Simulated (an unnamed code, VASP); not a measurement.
**Mn3Si in two plane-wave programs**

Wanted: the spread between two codes on one cell, functional and k mesh. The cell comes out of the VASP series on this material, whose earlier steps may have relaxed, scaled or displaced it; both programs get it as it stands.

Method: plane waves, with VASP 6.6.1 beside it; relaxation of cell and atoms at r2SCAN with rVV10, in the unnamed code.

## Step 1: Set-up

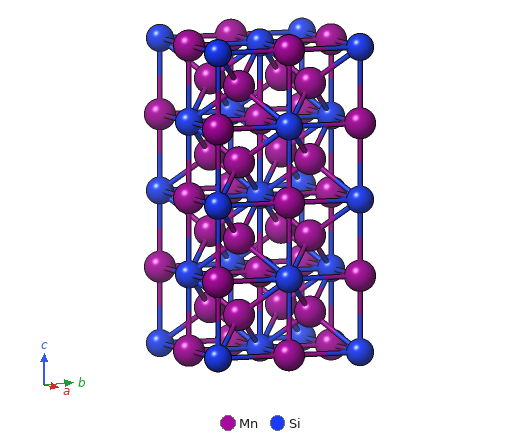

The starting structure, seen slightly off an axis (manganese purple, silicon blue). 1×1×2 cells are drawn. This picture shows the conventional cell, with its axes. Some periodic images of atoms are drawn too.

Structure file:

```cif
data_structure
_symmetry_space_group_name_H-M 'P 1'
_symmetry_Int_Tables_number 1
_cell_length_a 3.9326
_cell_length_b 3.9326
_cell_length_c 3.9326
_cell_angle_alpha 60.000
_cell_angle_beta 60.000
_cell_angle_gamma 60.000
_cell_volume 43.01
loop_
_atom_site_label
_atom_site_type_symbol
_atom_site_fract_x
_atom_site_fract_y
_atom_site_fract_z
_atom_site_occupancy
Mn1 Mn 0.75000 0.75000 0.75000 1
Mn2 Mn 0.25000 0.25000 0.25000 1
Mn3 Mn 0.50000 0.50000 0.50000 1
Si4 Si 0.00000 0.00000 0.00000 1
```

## Step 2: unnamed code: relaxation of cell and atoms, r2SCAN with rVV10

The unnamed code runs on its default PAW (the set named soft_2) files.

The relaxed volume is the usual yardstick between codes: its relative difference is about their pressure difference at one cell divided by the bulk modulus.

Contents of input.yaml:

```yaml
crystal:
  lattice:
    - [0.0, 2.7807755688, 2.7807755688]
    - [2.7807755688, 0.0, 2.7807755688]
    - [2.7807755688, 2.7807755688, 0.0]
  atoms:
    - { symbol: Mn, position: [0.75, 0.75, 0.75], spin: 4.0 }
    - { symbol: Mn, position: [0.25, 0.25, 0.25], spin: -4.0 }
    - { symbol: Mn, position: [0.5, 0.5, 0.5], spin: 4.0 }
    - { symbol: Si, position: [0.0, 0.0, 0.0] }
hamiltonian:
  xc: r2scan
  pseudopotentials: { kind: paw }
  dispersion: rvv10
magnetization:
  spin_polarized: true
kpoints:
  mp_grid: { grid: [12, 12, 12] }
scf:
  occupations: { method: methfessel_paxton, width: 0.15 }
relax:
  f_tol: 0.01
  max_steps: 60
  cell: { stress_tol: 0.05 }
output:
  forces: true
  stress: true
```

Command:

```sh
dft run input.yaml --threads 4 --pin off --max-ram 9216MiB --backend cpu --events-out ev --progress --plain --runs-dir out
```

Numbers of over 12 decimals in the logs are rounded to 6 here.

Log:

```text
Engine: dft, aarch64-unknown-linux-gnu
Pseudopotentials: kind: paw
Pseudopotential: Mn, paw, valence charge 15, recommended cutoff 500 eV (meta_gga), Mn.paw
Pseudopotential: Si, paw, valence charge 4, recommended cutoff 500 eV (meta_gga), Si.paw
Functional definition: r2SCAN+rVV10
  parameter k0 = 0.174
  parameter k1 = 0.065
  parameter a1 = 4.9479
  exchange = r2scan_x(k0 = k0, k1 = k1, a1 = a1)
  correlation = r2scan_c + rvv10(11.95, 0.0093)
Crystal: 4 atoms, lattice volume = 43.006 Å³
Basis set: ecut = 500 eV, 1067 PW (Γ), exchange–correlation on 144×144×144 points (64 copies of the dense FFT grid, shifted against one another)
Bands: 37, of which v1, the nominal top of the filled ones, is band 25 counted from 1 (24 counted from 0)
Symmetry: 24 space group operations
Space group: F-43m (ITA 216), of the structure as read, at distance tolerance 3.5e-5 Å
Magnetic group: BNS 216.74 (UNI 1576), of the structure as read, at distance tolerance 3.5e-5 Å
k-points: 72 of 1728 (time reversal used)
Non-local potential: Mn, projectors of the file, l = 0: 3, l = 1: 2, l = 2: 3, l = 3: 1
Non-local potential: Si, projectors of the file, l = 0: 2, l = 1: 2, l = 2: 2
PAW form: soft (Blöchl's): semilocal exchange-correlation on the pseudo side does not see the compensation charge
rVV10 density: all electrons in the spheres
PAW frozen core: Mn, regenerated for the run's functional (the file was generated under x = pbe(κ = 0.804, μ = 0.219515), c = pbe(β = 0.066725))
PAW frozen core: Si, regenerated for the run's functional (the file was generated under x = pbe(κ = 0.804, μ = 0.219515), c = pbe(β = 0.066725))
PAW one-centre angular grid: Mn, 590 points (default); XC on 160 Gauss nodes
PAW one-centre angular grid: Si, 302 points (default); XC on 160 Gauss nodes
Initial density: superposition of atomic densities (chi_scale 0.1, normalization cell)
Starting moments: Σ|m| = 12 μB on 3 of 4 sites
Initial wavefunctions: pseudopotential atomic-orbital guess
Functional: x = r2scan, c = r2scan + rvv10(b = 11.95, C = 0.0093); τ floored in thin density (d = 2e-4 eV/Å³)
SCF iter   1: F=—  HF=-12343.636481 eV  |F-HF|=—  |Δ(HF+E_count)|=         —  Δρ=7.34e-2 (↑7.01e-2 ↓7.34e-2)  dr2=2.67e0  dr2_τ=4.83e-2  dr2_m=1.28e0  M=3.317 μB ∫|m|=9.906 μB  β_m=1.00  ethr=3.10e-3  ⟨swp⟩=5.3  Hψ=19878  notcnv=0  defer=6
Mixer restart at iter 1: flushing history
preconditioner: auto → Kerker (q_TF=auto, 2.788 Å⁻¹)  [metal: Δε(μ)=0.004 eV  Ē_g=9.882 eV  σ=0.150 eV  W_gap=0.01  n_scr=14 (ndim 8)  ℏωp=28.3 eV  f_vac=0.000  D(μ)=4.79/eV (n_scr^D=58)]
spin=Collinear: Kerker preconditioning applied to the charge; magnetization (m = ρ↑ − ρ↓) channel mixes plain (no charge-response kernel on spin).
SCF iter   2: F=—  HF=-12343.649027 eV  |F-HF|=—  |Δ(HF+E_count)|=   1.25e-2  Δρ=1.80e-2 (↑1.80e-2 ↓1.76e-2)  dr2=4.27e-1  dr2_τ=6.80e-3  dr2_m=7.03e-3  M=3.187 μB ∫|m|=9.769 μB  β_m=1.00  ethr=3.10e-3  ⟨swp⟩=3.2  Hψ=10735  notcnv=0  defer=752  κ⁻¹=1.0e0(r=1)
SCF iter   3: F=—  HF=-12345.172181 eV  |F-HF|=—  |Δ(HF+E_count)|=    1.52e0  Δρ=1.54e-2 (↑1.14e-2 ↓1.54e-2)  dr2=1.58e-1  dr2_τ=1.41e-3  dr2_m=2.68e-2  M=3.078 μB ∫|m|=9.472 μB  β_m=1.00  ethr=8.70e-4  ⟨swp⟩=2.0  Hψ=6268  notcnv=0  defer=752  κ⁻¹=9.5e-2(r=2)
SCF iter   4: F=—  HF=-12347.464534 eV  |F-HF|=—  |Δ(HF+E_count)|=         —  Δρ=7.69e-2 (↑7.69e-2 ↓7.57e-2)  dr2=2.21e-1  dr2_τ=3.41e-2  dr2_m=2.23e0  M=2.513 μB ∫|m|=7.306 μB  β_m=1.00  ethr=3.22e-4  ⟨swp⟩=2.0  Hψ=6476  notcnv=0  defer=760
Mixer restart at iter 4: flushing history
SCF iter   5: F=—  HF=-12347.464647 eV  |F-HF|=—  |Δ(HF+E_count)|=         —  Δρ=6.04e-2 (↑6.04e-2 ↓5.37e-2)  dr2=1.79e-1  dr2_τ=2.11e-2  dr2_m=1.23e0  M=1.374 μB ∫|m|=6.041 μB  β_m=0.66  ethr=3.22e-4  ⟨swp⟩=2.0  Hψ=10009  notcnv=0  defer=773
Mixer restart at iter 5: flushing history
SCF iter   6: F=—  HF=-12347.817519 eV  |F-HF|=—  |Δ(HF+E_count)|=   3.53e-1  Δρ=4.59e-2 (↑4.32e-2 ↓4.59e-2)  dr2=1.35e-1  dr2_τ=1.18e-2  dr2_m=7.48e-1  M=1.027 μB ∫|m|=5.731 μB  β_m=1.00  ethr=3.22e-4  ⟨swp⟩=2.5  Hψ=8854  notcnv=0  defer=770  κ⁻¹=1.0e0(r=1)
SCF iter   7: F=—  HF=-12348.049404 eV  |F-HF|=—  |Δ(HF+E_count)|=   2.32e-1  Δρ=2.08e-2 (↑2.08e-2 ↓1.49e-2)  dr2=1.20e-1  dr2_τ=2.05e-3  dr2_m=1.08e-1  M=1.000 μB ∫|m|=5.457 μB  β_m=1.00  ethr=2.75e-4  ⟨swp⟩=2.1  Hψ=9900  notcnv=0  defer=789  κ⁻¹=5.3e-2(r=2)
SCF iter   8: F=—  HF=-12348.384358 eV  |F-HF|=—  |Δ(HF+E_count)|=   3.35e-1  Δρ=1.49e-2 (↑1.28e-2 ↓1.49e-2)  dr2=6.65e-2  dr2_τ=8.78e-4  dr2_m=6.44e-2  M=1.000 μB ∫|m|=5.377 μB  β_m=1.00  ethr=2.44e-4  ⟨swp⟩=2.0  Hψ=10796  notcnv=0  defer=784  κ⁻¹=2.2e-2(r=3)
SCF iter   9: F=—  HF=-12348.781197 eV  |F-HF|=—  |Δ(HF+E_count)|=   3.97e-1  Δρ=5.62e-3 (↑5.62e-3 ↓3.82e-3)  dr2=2.62e-2  dr2_τ=1.00e-4  dr2_m=5.31e-3  M=1.000 μB ∫|m|=5.358 μB  β_m=1.00  ethr=1.36e-4  ⟨swp⟩=2.0  Hψ=9802  notcnv=0  defer=794  κ⁻¹=1.5e-3(r=4)
SCF iter  10: F=—  HF=-12348.933363 eV  |F-HF|=—  |Δ(HF+E_count)|=   1.52e-1  Δρ=5.38e-3 (↑5.04e-3 ↓5.38e-3)  dr2=1.16e-2  dr2_τ=1.49e-4  dr2_m=8.42e-3  M=1.000 μB ∫|m|=5.339 μB  β_m=1.00  ethr=5.34e-5  ⟨swp⟩=2.0  Hψ=10905  notcnv=0  defer=792  κ⁻¹=4.1e-4(r=5)
[...]
SCF iter  27: F=—  HF=-12348.968255 eV  |F-HF|=—  |Δ(HF+E_count)|=   1.04e-4  S|Δr|=    0.00e0  Δρ=5.06e-5 (↑5.06e-5 ↓4.88e-5)  dr2=1.20e-6  dr2_τ=1.57e-8  dr2_m=6.14e-7  M=1.000 μB ∫|m|=5.240 μB  β_m=1.20  ethr=6.09e-9  ⟨swp⟩=3.3  Hψ=10984  notcnv=0  defer=792  κ⁻¹=8.7e-6(r=8)
SCF iter  28: F=—  HF=-12348.968279 eV  |F-HF|=—  |Δ(HF+E_count)|=   2.32e-5  S|Δr|=    0.00e0  Δρ=2.29e-5 (↑2.29e-5 ↓1.98e-5)  dr2=3.55e-7  dr2_τ=3.97e-9  dr2_m=6.98e-8  M=1.000 μB ∫|m|=5.240 μB  β_m=1.20  ethr=2.44e-9  ⟨swp⟩=2.9  Hψ=9367  notcnv=0  defer=792  κ⁻¹=2.9e-5(r=8)
SCF iter  29: F=—  HF=-12348.968281 eV  |F-HF|=—  |Δ(HF+E_count)|=   2.18e-6  S|Δr|=    0.00e0  Δρ=1.04e-5 (↑1.02e-5 ↓1.04e-5)  dr2=1.09e-7  dr2_τ=1.02e-9  dr2_m=4.52e-9  M=1.000 μB ∫|m|=5.241 μB  β_m=1.20  ethr=7.24e-10  ⟨swp⟩=2.9  Hψ=8864  notcnv=0  defer=792  κ⁻¹=8.2e-5(r=8)
SCF iter  30: F=—  HF=-12348.968281 eV  |F-HF|=—  |Δ(HF+E_count)|=   1.72e-7  S|Δr|=    0.00e0  Δρ=8.44e-6 (↑7.49e-6 ↓8.44e-6)  dr2=1.58e-8  dr2_τ=4.53e-10  dr2_m=1.74e-8  M=1.000 μB ∫|m|=5.241 μB  β_m=1.20  ethr=2.04e-10  ⟨swp⟩=4.5  Hψ=17109  notcnv=0  κ⁻¹=5.8e-5(r=8)
SCF iter  31: F=-12348.968281 eV  HF=-12348.968281 eV  |F-HF|=2.93e-8  |Δ(HF+E_count)|=   7.07e-7  S|Δr|=    0.00e0  Δρ=5.90e-6 (↑5.90e-6 ↓2.05e-6)  dr2=1.85e-8  dr2_τ=1.20e-10  dr2_m=3.71e-9  M=1.000 μB ∫|m|=5.241 μB  ethr=3.22e-11  ⟨swp⟩=4.2  Hψ=16546  notcnv=0
SCF 1 converged in 31 iterations: F = -12348.968281 eV  dr2 = 1.85e-8
  greatest PAW one-centre occupation: 1.002 electrons in one spin orbital (limit 2), on the Mn atom at site 2 (counted from 0), in its partial waves of l = 1
relax step   1: F+E_penalty+E_count = -12348.96828144 eV  Δ(F+E_penalty+E_count) = +0.000e0 eV  max|allowed force component| = 3.702e-17 eV/Å  Δτ_max = 0.0000 Å  P = +8.027 GPa  Ω = 43.006 Å³  (31 SCF iters, dr2 threshold 1.00e-7 eV, accepted)
[...]
relax step   2: F+E_penalty+E_count = -12348.99821947 eV  Δ(F+E_penalty+E_count) = -2.994e-2 eV  max|allowed force component| = 4.276e-17 eV/Å  Δτ_max = 0.0000 Å  P = +3.443 GPa  Ω = 43.859 Å³  energy of the carried Pulay correction = -3.268e-4 eV  (11 SCF iters, dr2 threshold 4.00e-7 eV, accepted)
[...]
relax step   3: F+E_penalty+E_count = -12349.00546868 eV  Δ(F+E_penalty+E_count) = -7.249e-3 eV  max|allowed force component| = 2.834e-17 eV/Å  Δτ_max = 0.0000 Å  P = +0.239 GPa  Ω = 44.522 Å³  energy of the carried Pulay correction = -5.764e-4 eV  (11 SCF iters, dr2 threshold 4.00e-7 eV, accepted)
[...]
relax step   4: F+E_penalty+E_count = -12349.00548748 eV  Δ(F+E_penalty+E_count) = -1.880e-5 eV  max|allowed force component| = 3.008e-17 eV/Å  Δτ_max = 0.0000 Å  P = -0.002 GPa  Ω = 44.574 Å³  energy of the carried Pulay correction = -5.958e-4 eV  (9 SCF iters, dr2 threshold 1.43e-7 eV, accepted)
[...]
relax step   5: F+E_penalty+E_count = -12349.00616025 eV  Δ(F+E_penalty+E_count) = -6.728e-4 eV  max|allowed force component| = 2.371e-17 eV/Å  Δτ_max = 0.0000 Å  P = +0.012 GPa  Ω = 44.574 Å³  stress off target by 1.19e-2 GPa  SCF on the basis re-selected at this cell (its energy is not comparable with the rows above)  (17 SCF iters)
basis re-selected at this cell: Δ(F+E_penalty+E_count) = -6.728e-4 eV, ΔP = +0.014 GPa vs the last step (what re-selecting the basis moved, of the pressure what is left beyond the Pulay correction that the steps carried, after the strain that the cell walked since its last selection, with what the two solves' SCF thresholds leave and, on support functions, any second-order correction that the steps lacked; it is no m [...]
SCF converged after 17 iterations
Stability not checked: this state was not tested for a lower state beside it, because cold or Methfessel-Paxton smearing, or corrected tetrahedra, fill the levels in a way that the test cannot read (fill_not_monotonic; see scf.lower_state_search)
Magnetization: 1.0000 μB (25.0000 up, 24.0000 down)
Absolute magnetization: 5.5761 μB (∫|ρ↑−ρ↓|, with the PAW one-centre terms)
Spin contamination: 1.9163 ħ² per cell (⟨S²⟩ above its minimum at these occupations)
Per-site moments (μB) at R_I (Å): [(-1.069980, 1.005319), (-1.069853, 1.005319), (3.036225, 1.005319), (0.068852, 1.005319)]
Free energy (F): -12349.006160 eV
Harris-Foulkes:  -12349.006160 eV  (|F-HF|=4.73e-11)
Internal energy: -12349.005415 eV  (E = F + TS)
E sigma→0 (E₀):  -12349.005974 eV
Entropy (-TS):   -0.000745 eV (-0.186 meV/atom)
Fermi energy:    18.456582 eV
--- Per-component energies (eV) ---
  E_band       = -574.554196
  E_kinetic    = 971.400586
  E_local      = -5592.259553  (includes V_loc(G=0)·N_el)
  E_nonlocal   = 746.889057
  E_hartree    = 2374.753521
  E_xc         = -385.254436
  E_vxc        = -545.372710  (∫ρ·V_xc dr)
  E_paw        = -4446.841110  (= ΣΔE_a)
  E_vpaw       = -940.862885  (= ΣTr[D̂ρ^β])
  E_aug_tail   = -0.000009  (compensation charges beyond the density's cutoff)
  E_vtau       = 36.144315  (kinetic-family band-sum trace: ∫τ·v_τ [+ j·A + Jᵃ·Aᵃ] dr)
  E_ewald      = -6016.767908
  E_core_change = -0.925562  (= ΣΔE_core)
  E_smearing   = -0.000745  (= −TS)
  E_closure    = 0.000000  (closes the sum)
  Σ components = -12349.006160   (vs F -12349.006160, Δ=0.00e0)
--- Forces (eV/Å), atoms counted from 1 ---
  atom   1  Mn     0.00000000     0.00000000     0.00000000
  atom   2  Mn    -0.00000000    -0.00000000    -0.00000000
  atom   3  Mn    -0.00000000    -0.00000000     0.00000000
  atom   4  Si    -0.00000000    -0.00000000    -0.00000000
  max |Σ_I F_I| component: 6.94e-18 eV/Å
--- Stress (GPa, compression-positive) ---
        0.011920       0.000000       0.000000
        0.000000       0.011920      -0.000000
        0.000000       0.000000       0.011920
  P = ⅓ Tr σ = 0.0119 GPa (0.119 kbar)
--- Relaxed structure (4 steps of the walk, 4 accepted, 1 SCFs on fresh bases) ---
  F+E_penalty+E_count = -12349.00616025 eV   max|allowed force component| = 2.371e-17 eV/Å   (the final SCF, on the basis selected at the relaxed cell)
  cell:  # Å, volume = 44.5736 Å³
    - [0, 2.814163, 2.814163]
    - [2.814163, 0, 2.814163]
    - [2.814163, 2.814163, 0]
  atoms:
    - { symbol: Mn, position: [0.750000, 0.750000, 0.750000] }
    - { symbol: Mn, position: [0.25, 0.25, 0.25] }
    - { symbol: Mn, position: [0.5, 0.5, 0.5] }
    - { symbol: Si, position: [0, 0, 0] }
```

It took 1.8 min on 4 threads of Arm Neoverse V1, shared host; peak memory 0.81 GiB.

(Continued in part 2 of 3.)

[Lines on the potential files, build, host, timing and source positions are cut from VASP's logs without a mark.]

[Logs are printed without paths, hosts, clocks, repeated set-up lines and the standing remarks that a program may print on its own settings, such as how far it seeks lower states.]

[Hosts, paths, dates, database ids (printed as entryN), source tags and the programs' standing remarks are cut or masked in the printed files.]
